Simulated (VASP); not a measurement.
# Dielectric calculation of AlN

System: AlN (Fm-3m, 2 atoms in the cell).
Method: Kohn-Sham DFT of a periodic cell, PBE, VASP PAW PBE potentials, recommended, no spin polarisation (VASP 6.6.1).

The structure derives from a Materials Project entry. It belongs to a series of runs on one base structure; here: grid = ENCUT=300 k=9x9x9 EDIFF=1e-08 PREC=Accurate LREAL=False SIGMA=0.01.

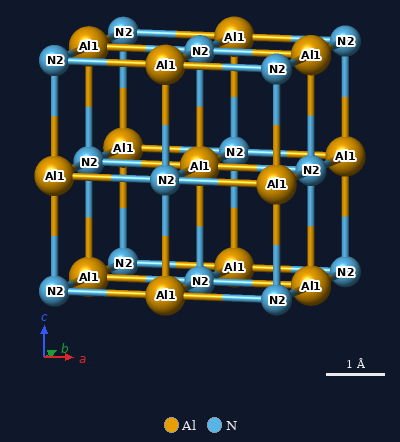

The structure as given in the input (ball-and-stick view of the cell 4 times as large as that of the calculation, set on its symmetry axes, seen slightly off an axis; atoms are numbered from 1 in the order of the input). Near neighbours in the crystal (not all of them lie inside the picture): Al has 6 N at 2.03 Å; N has 6 Al at 2.03 Å.

**Summary**

```json
{"quantity": "outcome", "value": "converged"}
{"quantity": "space group (tolerance 0.01 Å)", "value": "Fm-3m (225)"}
{"quantity": "electrons treated", "value": "8"}
{"quantity": "Fermi energy of the self-consistent step", "value": "9.984 eV"}
{"quantity": "gap on the k-point mesh", "value": "4.49 eV"}
{"quantity": "ε∞ (xx, yy, zz)", "value": "5.28, 5.28, 5.28"}
{"quantity": "hardware", "value": "1 thread of Intel Xeon @ 2.90GHz (Ice Lake), 176 GiB of memory available, shared host"}
{"quantity": "wall time", "value": "17 s"}
{"quantity": "peak memory", "value": "0.12 GiB"}
```

**Notes**

Settings chosen away from the usual ones: grid = ENCUT=300 k=9x9x9 EDIFF=1e-08 PREC=Accurate LREAL=False SIGMA=0.01. The settings depart from the standard set-up of this series, which can bear on the numbers.

**INCAR**
```
ALGO     = Normal         # electronic algorithm
EDIFF    = 1E-8           # SCF threshold, eV
ENCUT    = 300            # plane-wave cutoff, eV
GGA      = PE             # functional
ISIF     = 2              # what is computed and relaxed
ISMEAR   = 0              # smearing method
LASPH    = True           # aspherical terms in the spheres
LCHARG   = False          # write CHGCAR
LEPSILON = True           # dielectric tensor by DFPT
LREAL    = False          # projectors in reciprocal space
LWAVE    = False          # write WAVECAR
NELM     = 100            # most SCF steps
PREC     = Accurate       # precision mode
SIGMA    = 0.01           # smearing width, eV
```

**KPOINTS**
```
k-points
0
Gamma
  9 9 9
```

**POSCAR**
```
AlN
1.0
    0.0000000000      2.0345180000      2.0345180000
    2.0345180000      0.0000000000      2.0345180000
    2.0345180000      2.0345180000      0.0000000000
Al N
1 1
Direct
    0.5000000000      0.5000000000      0.5000000000
    0.0000000000      0.0000000000      0.0000000000
```

Launch command:
```bash
cat potpaw_PBE.64/Al/POTCAR potpaw_PBE.64/N/POTCAR > POTCAR
mpirun -np 1 vasp_std > vasp.out
```

**OSZICAR**
```
N       E                     dE             d eps       ncg     rms          rms(c)
DAV:   1    -0.389350450512E+01   -0.38935E+01   -0.30179E+03   616   0.575E+02
DAV:   2    -0.159138862101E+02   -0.12020E+02   -0.11773E+02   800   0.746E+01
DAV:   3    -0.160059781908E+02   -0.92092E-01   -0.92092E-01   616   0.827E+00
DAV:   4    -0.160061222649E+02   -0.14407E-03   -0.14407E-03   816   0.314E-01
DAV:   5    -0.160061224839E+02   -0.21893E-06   -0.21893E-06   648   0.970E-03    0.705E+00
DAV:   6    -0.145227322732E+02    0.14834E+01   -0.72419E+00   560   0.172E+01    0.310E+00
DAV:   7    -0.144932166855E+02    0.29516E-01   -0.11388E-01   736   0.273E+00    0.195E+00
DAV:   8    -0.144843538002E+02    0.88629E-02   -0.11347E-02   600   0.121E+00    0.234E-01
DAV:   9    -0.144843761492E+02   -0.22349E-04   -0.17658E-04   800   0.988E-02    0.135E-01
DAV:  10    -0.144844321332E+02   -0.55984E-04   -0.53644E-05   624   0.785E-02    0.228E-02
[... 65 further cycles ...]
RMM:   9    -0.216951933133E+00   -0.57058E-06    0.35846E-10  1697   0.151E-04    0.696E-06
 Linear response to external field, progress :
  Direction:   3
       N       E                     dE             d eps       ncg     rms          rms(c)
RMM:   1    -0.203787906348E+00   -0.20379E+00   -0.71570E-01  2461   0.248E+00
RMM:   2    -0.205833831461E+00   -0.20459E-02   -0.14146E-03  1902   0.231E-01    0.675E-01
RMM:   3    -0.203648190175E+00    0.21856E-02   -0.22551E-03  1907   0.392E-01    0.412E-01
RMM:   4    -0.214935760554E+00   -0.11288E-01   -0.32878E-03  1899   0.484E-01    0.620E-02
RMM:   5    -0.216769948664E+00   -0.18342E-02   -0.67473E-05  1921   0.759E-02    0.766E-03
RMM:   6    -0.216894369280E+00   -0.12442E-03   -0.51699E-07  2008   0.785E-03    0.345E-03
RMM:   7    -0.216948601398E+00   -0.54232E-04   -0.14962E-07  1987   0.423E-03    0.210E-04
RMM:   8    -0.216951364803E+00   -0.27634E-05   -0.49113E-10  1842   0.234E-04    0.101E-04
RMM:   9    -0.216951934168E+00   -0.56936E-06   -0.56040E-11  1683   0.151E-04    0.696E-06
```

**Parts of OUTCAR**
```
EDIFF = 1E-8
   ENCUT = 300
   GGA = PE
   ISIF = 2
   ISMEAR = 0
   LASPH = True
   LEPSILON = True
   LREAL = False
   NELM = 100
   PREC = Accurate

 Found     35 irreducible k-points:

 Following reciprocal coordinates:
            Coordinates               Weight
  0.000000  0.000000  0.000000      1.000000
  0.111111  0.000000  0.000000      8.000000
  0.222222  0.000000  0.000000      8.000000
  0.333333  0.000000  0.000000      8.000000
  0.444444  0.000000  0.000000      8.000000
  0.111111  0.111111  0.000000      6.000000
   k-points           NKPTS =     35   k-points in BZ     NKDIM =     35   number of bands    NBANDS=      8
   number of dos      NEDOS =    301   number of ions     NIONS =      2
   total plane-waves  NPLWV =   4096
   dimension x,y,z NGX =    16 NGY =   16 NGZ =   16
   dimension x,y,z NGXF=    32 NGYF=   32 NGZF=   32
   ions per type =               1   1
   NGX,Y,Z   is equivalent  to a cutoff of   9.24,  9.24,  9.24 a.u.
   NGXF,Y,Z  is equivalent  to a cutoff of  18.49, 18.49, 18.49 a.u.
 SYSTEM =  unknown system
   PREC   = accura    normal or accurate (medium, high low for compatibility)
   ISTART =      0    job   : 0-new  1-cont  2-samecut
   ICHARG =      2    charge: 1-file 2-atom 10-const
   ISPIN  =      1    spin polarized calculation?
   LNONCOLLINEAR =      F non collinear calculations
   LSORBIT =      F    spin-orbit coupling
   LASPH  =      T    aspherical Exc in radial PAW
   ENCUT  =  300.0 eV  22.05 Ry    4.70 a.u.   4.06  4.06  4.06*2*pi/ulx,y,z
   NELM   =    100;   NELMIN=  2; NELMDL= -5     # of ELM steps
   EDIFF  = 0.1E-07   stopping-criterion for ELM
   LREAL  =      F    real-space projection
   EDIFFG = 0.1E-06   stopping-criterion for IOM
   NSW    =      0    number of steps for IOM
   IBRION =     -1    ionic relax: 0-MD 1-quasi-New 2-CG
   NFREE  =      0    steps in history (QN), initial steepest desc. (CG)
   ISIF   =      2    stress and relaxation
   ISYM   =      2    0-nonsym 1-usesym 2-fastsym
   POTIM  = 0.5000    time-step for ionic-motion
   TEBEG  =    0.0;   TEEND  =   0.0 temperature during run
   PSTRESS=    0.0 pullay stress
   NELECT =       8.0000    total number of electrons
   NUPDOWN=      -1.0000    fix difference up-down
   EMIN   =  10.00;   EMAX   =-10.00  energy-range for DOS
   EFERMI =   0.00;   METHOD = LEGACY
   ISMEAR =     0;   SIGMA  =   0.01  broadening in eV -4-tet -1-fermi 0-gaus
   EFERMI_NEDOS =   21; number of points for ismear=-14 and -15
   IALGO  =     38    algorithm
   IMIX   =      4    mixing-type and parameters
     AMIX     =   0.40;   BMIX     =  1.00
     AMIX_MAG =   1.60;   BMIX_MAG =  1.00
  volume/ion in A,a.u.               =       8.42        56.83
  Fermi-wavevector in a.u.,A,eV,Ry     =   1.277321  2.413786 22.198561  1.631548
  Thomas-Fermi vector in A             =   2.409927
   LORBIT       =      0    0 simple, 1 ext, 2 COOP (PROOUT), +10 PAW based schemes
   GGA     = PE    functional components
   LHFCALC =     F    Hartree Fock is set to
   AEXX    =    0.0000 exact exchange contribution
   IVDW    =     0    specifies the selected vdW correction
   LEPSILON=     T    determine dielectric tensor
   LRPA    =     F    only Hartree local field effects (RPA)
 non-spin polarized calculation
 Gauss-broadening in eV      SIGMA  =   0.01
  energy-cutoff  :      300.00
  volume of cell :       16.84
 maximum number of plane-waves:       204
   NGX =  9   NGY =  9   NGZ =  9

--------------------------------------- Ionic step        1  -------------------------------------------

 number of electron       7.9999995 magnetization

 E-fermi :   9.9843     XC(G=0): -12.2052     alpha+bet :-19.7322

 val. band max:        9.8373381923   @ k =   0.0000   0.0000   0.0000
 cond. band min:      14.3297793820   @ k =   0.4444   0.4444   0.0000
 fundamental gap:      4.4924411897
 Fermi energy:         9.9843389603

 k-point     1 :       0.0000    0.0000    0.0000
  band No.  band energies     occupation
      1      -7.7311      2.00000
      2       9.8373      2.00000
      3       9.8373      2.00000
      4       9.8373      2.00000
      5      15.0188      0.00000
      6      21.8748      0.00000
      7      21.8748      0.00000
      8      21.8748      0.00000

 k-point     2 :       0.1111    0.0000    0.0000
  band No.  band energies     occupation
      1      -7.4839      2.00000
      2       8.5971      2.00000
      3       9.6995      2.00000
      4       9.6995      2.00000
      5      15.8148      0.00000
      6      20.8571      0.00000
      7      22.2179      0.00000
      8      22.2179      0.00000

 k-point     3 :       0.2222    0.0000    0.0000
  band No.  band energies     occupation
      1      -6.7741      2.00000
      2       6.0466      2.00000
      3       9.3377      2.00000
      4       9.3377      2.00000
      5      16.4183      0.00000
      6      20.5408      0.00000
      7      22.1557      0.00000
      8      22.1557      0.00000

 k-point     4 :       0.3333    0.0000    0.0000
  band No.  band energies     occupation
      1      -5.7269      2.00000
      2       3.5588      2.00000
      3       8.9761      2.00000
      4       8.9761      2.00000
      5      16.0668      0.00000
      6      21.2350      0.00000
      7      21.2350      0.00000
      8      21.7353      0.00000

 k-point     5 :       0.4444    0.0000    0.0000
  band No.  band energies     occupation
      1      -4.7515      2.00000
      2       1.8082      2.00000
      3       8.7561      2.00000
      4       8.7561      2.00000
      5      15.7362      0.00000
      6      20.6531      0.00000
      7      20.6531      0.00000
      8      22.7735      0.00000

 k-point     6 :       0.1111    0.1111    0.0000
  band No.  band energies     occupation
      1      -7.4024      2.00000
      2       8.6386      2.00000
      3       9.3900      2.00000
      4       9.3900      2.00000
      5      16.1492      0.00000
      6      20.0915      0.00000
      7      22.5978      0.00000
      8      22.5978      0.00000

 [... further k-points ...]

  FORCE on cell =-STRESS in cart. coord.  units (eV):
  Direction    XX          YY          ZZ          XY          YZ          ZX
  --------------------------------------------------------------------------------------
  -------------------------------------------------------------------------------------
  Total       -2.7359814     -2.7359814     -2.7359814     -0.0000000     -0.0000000      0.0000000
  in kB     -260.2610105   -260.2610105   -260.2610105     -0.0000000     -0.0000000      0.0000000
  external PRESSURE =    -260.2610105 kB  Pullay stress =       0.0000000 kB

 VOLUME and BASIS-vectors are now :
 -----------------------------------------------------------------------------
  energy-cutoff  :      300.00
  volume of cell :       16.84
      direct lattice vectors                 reciprocal lattice vectors
     0.000000000  2.034518000  2.034518000    -0.245758455  0.245758455  0.245758455
     2.034518000  0.000000000  2.034518000     0.245758455 -0.245758455  0.245758455
     2.034518000  2.034518000  0.000000000     0.245758455  0.245758455 -0.245758455

 POSITION                                       TOTAL-FORCE (eV/Angst)
 -----------------------------------------------------------------------------------
      2.03452      2.03452      2.03452         0.000000      0.000000      0.000000
      0.00000      0.00000      0.00000        -0.000000     -0.000000     -0.000000
 -----------------------------------------------------------------------------------
    total drift:                                0.000000     -0.000000     -0.000000

  FREE ENERGIE OF THE ION-ELECTRON SYSTEM (eV)
  ---------------------------------------------------
  free  energy   TOTEN  =       -14.4844310976 eV

  energy  without entropy=      -14.4844310976  energy(sigma->0) =      -14.48443110

 HEAD OF MICROSCOPIC STATIC DIELECTRIC TENSOR (INDEPENDENT PARTICLE, excluding Hartree and local field effects)
 ------------------------------------------------------
           5.423170     0.000000    -0.000000
           0.000000     5.423170     0.000000
           0.000000     0.000000     5.423170
 ------------------------------------------------------

 Free energy of the ion-electron system (eV)
  ---------------------------------------------------
  ---------------------------------------------------
  free energy    TOTEN  =        -0.21695184 eV

  energy without entropy =       -0.21695184

------------------------ aborting loop because EDIFF is reached ----------------------------------------

--------------------------------------- Ionic step        2  -------------------------------------------

------------------------ aborting loop because EDIFF is reached ----------------------------------------

--------------------------------------- Ionic step        3  -------------------------------------------

 Free energy of the ion-electron system (eV)
  ---------------------------------------------------
  ---------------------------------------------------
  free energy    TOTEN  =        -0.21695193 eV

  energy without entropy =       -0.21695193

------------------------ aborting loop because EDIFF is reached ----------------------------------------

 PIEZOELECTRIC TENSOR FIELD DIRECTION 3  (e Angst)
 -----------------------------------------------------------------------------
     0.00015  0.00000 -0.00000           ( -0.00001  0.00000 -0.00000)
     0.00000  0.00015 -0.00000           (  0.00000 -0.00001  0.00000)
    -0.00000  0.00000 -0.00055           ( -0.00000  0.00000 -0.00001)

 PIEZOELECTRIC TENSOR FIELD DIRECTION 3  (C/m^2)
 -----------------------------------------------------------------------------
     0.00014  0.00000 -0.00000
     0.00000  0.00014 -0.00000
    -0.00000  0.00000 -0.00052

 MACROSCOPIC STATIC DIELECTRIC TENSOR (including local field effects in DFT)
 ------------------------------------------------------
           5.279532    -0.000000     0.000000
          -0.000000     5.279532     0.000000
          -0.000000    -0.000000     5.279532
 ------------------------------------------------------

 PIEZOELECTRIC TENSOR (including local field effects)  for field in x, y, z        (e  Angst)
          XX          YY          ZZ          XY          YZ          ZX
  --------------------------------------------------------------------------------
  x     0.00000     0.00000     0.00000     0.00000     0.00000     0.00000
  y     0.00000     0.00000     0.00000     0.00000     0.00000     0.00000
  z     0.00000     0.00000     0.00000     0.00000     0.00000     0.00000

 PIEZOELECTRIC TENSOR (including local field effects)  for field in x, y, z        (C/m^2)
          XX          YY          ZZ          XY          YZ          ZX
  --------------------------------------------------------------------------------
  x     0.00000     0.00000     0.00000     0.00000     0.00000     0.00000
  y     0.00000     0.00000     0.00000     0.00000     0.00000     0.00000
  z     0.00000     0.00000     0.00000     0.00000     0.00000     0.00000

 BORN EFFECTIVE CHARGES (including local field effects) (in |e|, cummulative output)
 ---------------------------------------------------------------------------------
 ion    1
    1     2.96389     0.00000     0.00000
    2     0.00000     2.96389     0.00000
    3     0.00000     0.00000     2.96389
 ion    2
    1    -2.96389     0.00000     0.00000
    2     0.00000    -2.96389     0.00000
    3     0.00000     0.00000    -2.96389
```

**CONTCAR**
```
AlN
   1.00000000000000
     0.0000000000000000    2.0345179999999998    2.0345179999999998
     2.0345179999999998    0.0000000000000000    2.0345179999999998
     2.0345179999999998    2.0345179999999998    0.0000000000000000
  Al              N
     1     1
Direct
     0.5000000000000000    0.5000000000000000    0.5000000000000000
     0.0000000000000000    0.0000000000000000    0.0000000000000000

  0.00000000E+00  0.00000000E+00  0.00000000E+00
  0.00000000E+00  0.00000000E+00  0.00000000E+00
```
